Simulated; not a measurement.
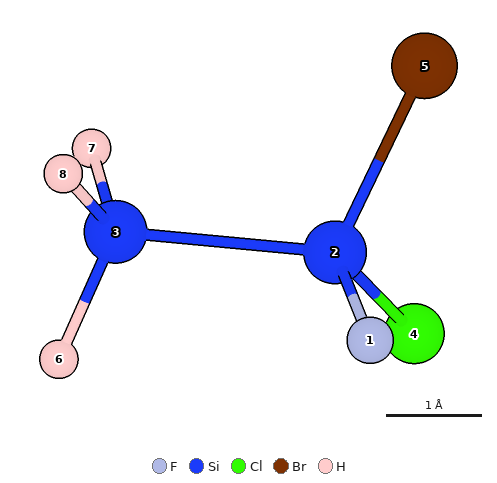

*The input geometry (ball-and-stick view, seen at a tilt; atoms are numbered from 1 in the order of the input).*

**Run report: Si$_{2}$H$_{3}$BrClF, molecular dynamics (part 1 of 3)**

System: Si$_{2}$H$_{3}$BrClF, SMILES F[Si]([SiH3])(Cl)Br.
Method: UKS r2SCAN/def2-SVP.

The geometry comes from this level: PBE0-D4/def2-TZVP. Figures and captions count atoms from 1; the log counts them from 0 in places.

**Input**
```yaml
crystal:
  periodic: [false, false, false]
  atoms:
    - {symbol: F, position_ang: [0.389347, 0.231031, -2.225420]}
    - {symbol: Si, position_ang: [-0.426098, 0.459150, -0.879798]}
    - {symbol: Si, position_ang: [0.589564, -0.622513, 0.919185]}
    - {symbol: Cl, position_ang: [-2.311756, -0.248393, -1.198586]}
    - {symbol: Br, position_ang: [-0.520385, 2.636172, -0.536524]}
    - {symbol: H, position_ang: [0.641915, -2.080980, 0.646106]}
    - {symbol: H, position_ang: [-0.229996, -0.352985, 2.126316]}
    - {symbol: H, position_ang: [1.959506, -0.078483, 1.092919]}
basis:
  gaussian: {orbitals: def2-SVP}
magnetization: {spin_polarized: true, initial_magnetization: 0}
hamiltonian: {xc: {name: r2SCAN}}
md: {timestep: 1 fs, n_steps: 50, ensemble: nvt_langevin, temperature: 500, initial_velocities: maxwell_boltzmann, friction: 0.01, seed: 526}
```

Hardware: 4 threads of Intel Xeon, 15 GiB of memory available, shared host.

Run as:
```bash
dft run in.yaml --threads 4 --pin off --events-out ev --progress --plain --max-ram 10444MiB
```

**The program's output**
```
Functional definition: r2SCAN
  name "r2SCAN"
  cite "Furness, Kaplan, Ning, Perdew & Sun, J. Phys. Chem. Lett. 11, 8208 (2020) doi:10.1021/acs.jpclett.0c02405"
  cite "Furness, Kaplan, Ning, Perdew & Sun, J. Phys. Chem. Lett. 11, 9248 (2020) doi:10.1021/acs.jpclett.0c03077"
  parent r2scan
  parameter k0 = 0.174
  parameter k1 = 0.065
  parameter a1 = 4.9479
  exchange = r2scan_x(k0 = k0, k1 = k1, a1 = a1)
  correlation = r2scan_c
1254 factors; their error is unknown
mean field evaluation 1: about -101069.6115 eV, gradient 2.2e1 eV
mean field evaluation 2: about -101066.2255 eV, gradient 4.0e1 eV
mean field evaluation 4: about -101071.2654 eV, gradient 1.1e0 eV
mean field evaluation 8: about -101071.2679 eV, gradient 3.2e-2 eV
mean field evaluation 16: about -101071.1341 eV, gradient 1.5e-5 eV
mean field -101071.13409469 eV, -3714.2956695044 hartree, gradient 1.5e-5 eV, S^2 0.000000; 0 other end points of the search recorded, 0 dependent functions left out
the calculation of the forces begins
reference -101071.13410450 eV, -3714.2956698651 hartree; 46, 46 occupied and 69, 69 virtual orbitals, 1254 factors
md step     0: t =     0.00 fs  T =   437.5 K  F+E_penalty+E_count = -101071.13409469 eV  E_kin = 0.452410 eV  (31 SCF iters)
these checks for a lower state are left out or cut short: starts, cluster_reference, orbital_swaps, neighbouring_geometries, increment
1254 factors; their error is unknown
mean field -101071.12826961 eV, -3714.2954554370 hartree, gradient 7.7e-6 eV, S^2 0.000000; 0 other end points of the search recorded, 0 dependent functions left out
the calculation of the forces begins
reference -101071.12827943 eV, -3714.2954557978 hartree; 46, 46 occupied and 69, 69 virtual orbitals, 1254 factors
md step     1: t =     1.00 fs  T =   416.9 K  F+E_penalty+E_count = -101071.12826961 eV  E_kin = 0.431077 eV  (33 SCF iters)
[... from here on the SCF iterations and repeated set-up lines of each step are left out, up to the last step ...]
md step     2: t =     2.00 fs  T =   425.3 K  F+E_penalty+E_count = -101071.10414631 eV  E_kin = 0.439752 eV  (33 SCF iters)
md step     3: t =     3.00 fs  T =   405.2 K  F+E_penalty+E_count = -101071.06723733 eV  E_kin = 0.419024 eV  (32 SCF iters)
md step     4: t =     4.00 fs  T =   340.0 K  F+E_penalty+E_count = -101071.02854965 eV  E_kin = 0.351570 eV  (32 SCF iters)
md step     5: t =     5.00 fs  T =   320.6 K  F+E_penalty+E_count = -101070.99364251 eV  E_kin = 0.331498 eV  (34 SCF iters)
md step     6: t =     6.00 fs  T =   305.7 K  F+E_penalty+E_count = -101070.96310931 eV  E_kin = 0.316101 eV  (33 SCF iters)
md step     7: t =     7.00 fs  T =   260.0 K  F+E_penalty+E_count = -101070.92991092 eV  E_kin = 0.268905 eV  (34 SCF iters)
md step     8: t =     8.00 fs  T =   237.0 K  F+E_penalty+E_count = -101070.89582440 eV  E_kin = 0.245060 eV  (34 SCF iters)
md step     9: t =     9.00 fs  T =   216.3 K  F+E_penalty+E_count = -101070.86560040 eV  E_kin = 0.223621 eV  (35 SCF iters)
md step    10: t =    10.00 fs  T =   184.6 K  F+E_penalty+E_count = -101070.84161034 eV  E_kin = 0.190929 eV  (34 SCF iters)
md step    11: t =    11.00 fs  T =   169.5 K  F+E_penalty+E_count = -101070.82884686 eV  E_kin = 0.175261 eV  (34 SCF iters)
md step    12: t =    12.00 fs  T =   168.7 K  F+E_penalty+E_count = -101070.83558226 eV  E_kin = 0.174454 eV  (34 SCF iters)
md step    13: t =    13.00 fs  T =   187.0 K  F+E_penalty+E_count = -101070.86051759 eV  E_kin = 0.193407 eV  (34 SCF iters)
md step    14: t =    14.00 fs  T =   221.2 K  F+E_penalty+E_count = -101070.89361055 eV  E_kin = 0.228790 eV  (34 SCF iters)
md step    15: t =    15.00 fs  T =   221.7 K  F+E_penalty+E_count = -101070.91821255 eV  E_kin = 0.229240 eV  (34 SCF iters)
md step    16: t =    16.00 fs  T =   214.1 K  F+E_penalty+E_count = -101070.92538836 eV  E_kin = 0.221388 eV  (34 SCF iters)
md step    17: t =    17.00 fs  T =   209.7 K  F+E_penalty+E_count = -101070.92664756 eV  E_kin = 0.216862 eV  (34 SCF iters)
md step    18: t =    18.00 fs  T =   250.2 K  F+E_penalty+E_count = -101070.93152112 eV  E_kin = 0.258773 eV  (31 SCF iters)
md step    19: t =    19.00 fs  T =   255.4 K  F+E_penalty+E_count = -101070.93914012 eV  E_kin = 0.264059 eV  (34 SCF iters)
md step    20: t =    20.00 fs  T =   306.6 K  F+E_penalty+E_count = -101070.95090917 eV  E_kin = 0.317005 eV  (35 SCF iters)
md step    21: t =    21.00 fs  T =   316.6 K  F+E_penalty+E_count = -101070.96300189 eV  E_kin = 0.327411 eV  (34 SCF iters)
md step    22: t =    22.00 fs  T =   302.5 K  F+E_penalty+E_count = -101070.96668646 eV  E_kin = 0.312836 eV  (34 SCF iters)
md step    23: t =    23.00 fs  T =   310.0 K  F+E_penalty+E_count = -101070.95833891 eV  E_kin = 0.320543 eV  (34 SCF iters)
md step    24: t =    24.00 fs  T =   333.5 K  F+E_penalty+E_count = -101070.93899735 eV  E_kin = 0.344905 eV  (34 SCF iters)
md step    25: t =    25.00 fs  T =   350.2 K  F+E_penalty+E_count = -101070.90793672 eV  E_kin = 0.362117 eV  (34 SCF iters)
md step    26: t =    26.00 fs  T =   326.7 K  F+E_penalty+E_count = -101070.86953727 eV  E_kin = 0.337819 eV  (34 SCF iters)
md step    27: t =    27.00 fs  T =   346.4 K  F+E_penalty+E_count = -101070.83070638 eV  E_kin = 0.358239 eV  (34 SCF iters)
md step    28: t =    28.00 fs  T =   328.7 K  F+E_penalty+E_count = -101070.80740022 eV  E_kin = 0.339883 eV  (35 SCF iters)
md step    29: t =    29.00 fs  T =   332.6 K  F+E_penalty+E_count = -101070.80777511 eV  E_kin = 0.343942 eV  (34 SCF iters)
md step    30: t =    30.00 fs  T =   351.4 K  F+E_penalty+E_count = -101070.82130223 eV  E_kin = 0.363340 eV  (35 SCF iters)
md step    31: t =    31.00 fs  T =   385.6 K  F+E_penalty+E_count = -101070.83073018 eV  E_kin = 0.398792 eV  (35 SCF iters)
md step    32: t =    32.00 fs  T =   338.3 K  F+E_penalty+E_count = -101070.83017731 eV  E_kin = 0.349879 eV  (34 SCF iters)
md step    33: t =    33.00 fs  T =   293.0 K  F+E_penalty+E_count = -101070.83727923 eV  E_kin = 0.302995 eV  (34 SCF iters)
md step    34: t =    34.00 fs  T =   350.8 K  F+E_penalty+E_count = -101070.85505697 eV  E_kin = 0.362776 eV  (33 SCF iters)
md step    35: t =    35.00 fs  T =   354.8 K  F+E_penalty+E_count = -101070.87685412 eV  E_kin = 0.366877 eV  (33 SCF iters)
md step    36: t =    36.00 fs  T =   380.1 K  F+E_penalty+E_count = -101070.89959886 eV  E_kin = 0.393002 eV  (33 SCF iters)
md step    37: t =    37.00 fs  T =   424.2 K  F+E_penalty+E_count = -101070.92694141 eV  E_kin = 0.438649 eV  (31 SCF iters)
md step    38: t =    38.00 fs  T =   394.9 K  F+E_penalty+E_count = -101070.94960342 eV  E_kin = 0.408332 eV  (35 SCF iters)
md step    39: t =    39.00 fs  T =   365.3 K  F+E_penalty+E_count = -101070.95173023 eV  E_kin = 0.377793 eV  (35 SCF iters)
md step    40: t =    40.00 fs  T =   354.4 K  F+E_penalty+E_count = -101070.93080505 eV  E_kin = 0.366509 eV  (34 SCF iters)
md step    41: t =    41.00 fs  T =   341.9 K  F+E_penalty+E_count = -101070.89576896 eV  E_kin = 0.353571 eV  (34 SCF iters)
md step    42: t =    42.00 fs  T =   281.7 K  F+E_penalty+E_count = -101070.86299102 eV  E_kin = 0.291347 eV  (34 SCF iters)
md step    43: t =    43.00 fs  T =   303.2 K  F+E_penalty+E_count = -101070.83883606 eV  E_kin = 0.313526 eV  (33 SCF iters)
md step    44: t =    44.00 fs  T =   294.1 K  F+E_penalty+E_count = -101070.81485706 eV  E_kin = 0.304144 eV  (34 SCF iters)
md step    45: t =    45.00 fs  T =   284.1 K  F+E_penalty+E_count = -101070.78634935 eV  E_kin = 0.293778 eV  (33 SCF iters)
md step    46: t =    46.00 fs  T =   251.3 K  F+E_penalty+E_count = -101070.75446963 eV  E_kin = 0.259887 eV  (32 SCF iters)
md step    47: t =    47.00 fs  T =   241.4 K  F+E_penalty+E_count = -101070.72622010 eV  E_kin = 0.249580 eV  (33 SCF iters)
md step    48: t =    48.00 fs  T =   241.7 K  F+E_penalty+E_count = -101070.71001206 eV  E_kin = 0.249896 eV  (35 SCF iters)
md step    49: t =    49.00 fs  T =   254.3 K  F+E_penalty+E_count = -101070.71429482 eV  E_kin = 0.262934 eV  (35 SCF iters)
these checks for a lower state are left out or cut short: starts, cluster_reference, orbital_swaps, neighbouring_geometries, increment
1254 factors; their error is unknown
mean field -101070.73395787 eV, -3714.2809647478 hartree, gradient 6.7e-6 eV, S^2 0.000000; 0 other end points of the search recorded, 0 dependent functions left out
the calculation of the forces begins
reference -101070.73396775 eV, -3714.2809651109 hartree; 46, 46 occupied and 69, 69 virtual orbitals, 1254 factors
1254 factors; their error is unknown
mean field evaluation 416: about -101070.7340 eV, gradient 1.0e-2 eV
mean field -101070.73395787 eV, -3714.2809647478 hartree, gradient 6.7e-6 eV, S^2 0.000000; 1 other end points of the search recorded, 0 dependent functions left out
the calculation of the forces begins
reference -101070.73396775 eV, -3714.2809651109 hartree; 46, 46 occupied and 69, 69 virtual orbitals, 1254 factors
md step    50: t =    50.00 fs  T =   272.6 K  F+E_penalty+E_count = -101070.73395787 eV  E_kin = 0.281885 eV  (31 SCF iters)
```

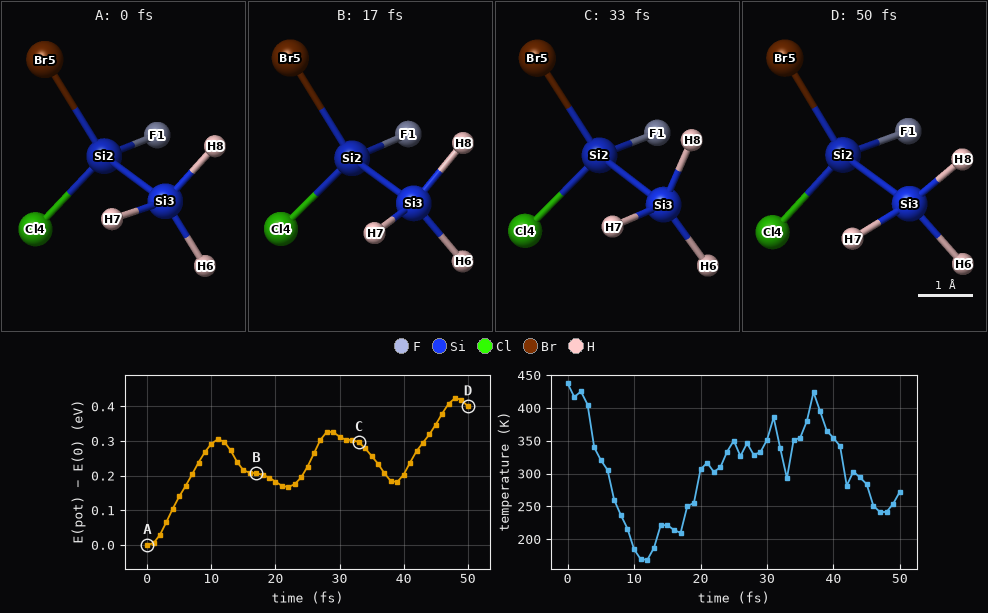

*Frames of the molecular dynamics (ball-and-stick, seen at an oblique angle) above the curves, on which the letters mark them.*

The trajectory kept here has 51 frames over 50 fs. The temperature starts at 438 K, ranges from 169 to 438 K and averages 325 K over the second half. The potential energy ends 0.400 eV above its first value. After an unweighted best fit of the last frame on the first, the root-mean-square displacement is 0.19 Å.

```
Total energy: -101070.73396775 eV, -3714.2809651109 hartree
Atom 0 at     0.591971     0.271981    -2.130709 Å, force    -1.469604     0.307912     0.886004 eV/Å
Atom 1 at    -0.454338     0.541827    -0.841073 Å, force     1.281295    -1.204384    -0.813659 eV/Å
Atom 2 at     0.632333    -0.666481     0.891537 Å, force    -0.175577    -1.442926    -0.209053 eV/Å
Atom 3 at    -2.406068    -0.208659    -1.112538 Å, force     0.968401     0.326757    -0.084863 eV/Å
Atom 4 at    -0.521732     2.706507    -0.525227 Å, force    -0.101736     0.268830     0.029400 eV/Å
Atom 5 at     0.939161    -2.168326     0.574113 Å, force    -0.611047     0.956879    -0.180971 eV/Å
Atom 6 at    -0.425016    -0.676937     1.948184 Å, force     0.279512     0.104292     0.282707 eV/Å
Atom 7 at     2.019202    -0.312139     1.305565 Å, force    -0.171244     0.682640     0.090436 eV/Å
Dipole moment:     0.031408     0.035708     0.256453 e Å
```

**Trajectory as extended XYZ (Å, eV, eV/Å), 51 frames, from step=0 to step=50**
```
8
Properties=species:S:1:pos:R:3:forces:R:3 step=0 time_fs=0.0 energy=-101071.13410 temperature=437.5
F     0.3893    0.2310   -2.2254    0.5998  -0.1796  -0.9532
Si   -0.4261    0.4592   -0.8798   -0.2092   0.1335   0.9400
Si    0.5896   -0.6225    0.9192   -0.0682   0.0790  -0.1293
Cl   -2.3118   -0.2484   -1.1986   -0.3990  -0.1752  -0.0508
Br   -0.5204    2.6362   -0.5365    0.0074   0.2212   0.0575
H     0.6419   -2.0810    0.6461    0.0092  -0.1396  -0.0146
H    -0.2300   -0.3530    2.1263   -0.0731   0.0180   0.1225
H     1.9595   -0.0785    1.0929    0.1330   0.0427   0.0279
8
Properties=species:S:1:pos:R:3:forces:R:3 step=1 time_fs=1.0 energy=-101071.12827 temperature=416.9
F     0.3937    0.2304   -2.2275    0.4902  -0.1587  -0.7470
Si   -0.4267    0.4557   -0.8779   -0.1136   0.2052   0.7663
Si    0.5877   -0.6248    0.9219    0.3408  -0.2354  -0.5223
Cl   -2.3124   -0.2463   -1.2001   -0.4116  -0.1852  -0.0567
Br   -0.5212    2.6386   -0.5363    0.0152   0.1360   0.0505
H     0.6844   -2.0867    0.6359   -0.0925  -0.0216  -0.0207
H    -0.2161   -0.4002    2.1233   -0.2612   0.1295   0.4471
H     1.9765   -0.1104    1.0659    0.0327   0.1301   0.0828
8
Properties=species:S:1:pos:R:3:forces:R:3 step=2 time_fs=2.0 energy=-101071.10415 temperature=425.3
F     0.3984    0.2305   -2.2296    0.3745  -0.1382  -0.5336
Si   -0.4272    0.4526   -0.8757   -0.0236   0.2647   0.5837
Si    0.5853   -0.6276    0.9248    0.7896  -0.5275  -0.8658
Cl   -2.3135   -0.2444   -1.2017   -0.4080  -0.1895  -0.0596
Br   -0.5219    2.6409   -0.5357    0.0220   0.0573   0.0449
H     0.7269   -2.0943    0.6241   -0.2095   0.1353  -0.0099
H    -0.2044   -0.4443    2.1239   -0.4068   0.2033   0.7091
H     1.9963   -0.1429    1.0418   -0.1382   0.1947   0.1312
8
Properties=species:S:1:pos:R:3:forces:R:3 step=3 time_fs=3.0 energy=-101071.06724 temperature=405.2
F     0.4029    0.2310   -2.2319    0.2570  -0.1197  -0.3173
Si   -0.4278    0.4496   -0.8733    0.0607   0.3240   0.3932
Si    0.5827   -0.6306    0.9274    1.1714  -0.7923  -1.0902
Cl   -2.3150   -0.2423   -1.2033   -0.3976  -0.1913  -0.0607
Br   -0.5220    2.6432   -0.5349    0.0283  -0.0199   0.0404
H     0.7692   -2.1022    0.6096   -0.3418   0.3062   0.0192
H    -0.1968   -0.4832    2.1304   -0.4523   0.2353   0.8266
H     2.0166   -0.1757    1.0148   -0.3256   0.2576   0.1888
8
Properties=species:S:1:pos:R:3:forces:R:3 step=4 time_fs=4.0 energy=-101071.02855 temperature=340.0
F     0.4071    0.2309   -2.2347    0.1369  -0.0994  -0.0950
Si   -0.4281    0.4465   -0.8704    0.1447   0.3870   0.1862
Si    0.5804   -0.6334    0.9295    1.3655  -0.9939  -1.1050
Cl   -2.3163   -0.2394   -1.2052   -0.3899  -0.1944  -0.0602
Br   -0.5219    2.6458   -0.5341    0.0364  -0.1001   0.0364
H     0.8085   -2.1077    0.5984   -0.4695   0.4288   0.0420
H    -0.1955   -0.5172    2.1436   -0.3708   0.2392   0.7423
H     2.0319   -0.2056    0.9882   -0.4533   0.3327   0.2533
8
Properties=species:S:1:pos:R:3:forces:R:3 step=5 time_fs=5.0 energy=-101070.99364 temperature=320.6
F     0.4112    0.2297   -2.2378    0.0125  -0.0771   0.1307
Si   -0.4286    0.4431   -0.8675    0.2370   0.4553  -0.0237
Si    0.5785   -0.6371    0.9312    1.3959  -1.0921  -0.9655
Cl   -2.3177   -0.2362   -1.2066   -0.3873  -0.1993  -0.0610
Br   -0.5218    2.6485   -0.5332    0.0456  -0.1877   0.0311
H     0.8434   -2.1081    0.5903   -0.5733   0.4556   0.0450
H    -0.1981   -0.5484    2.1611   -0.2200   0.2345   0.5304
H     2.0401   -0.2290    0.9661   -0.5105   0.4108   0.3130
```

The run behind this (8 atoms in its input) took 1.8 min (wall time) on 4 threads of Intel Xeon 6975P-C. The machine was shared, so the time is rough. The program was a development build.
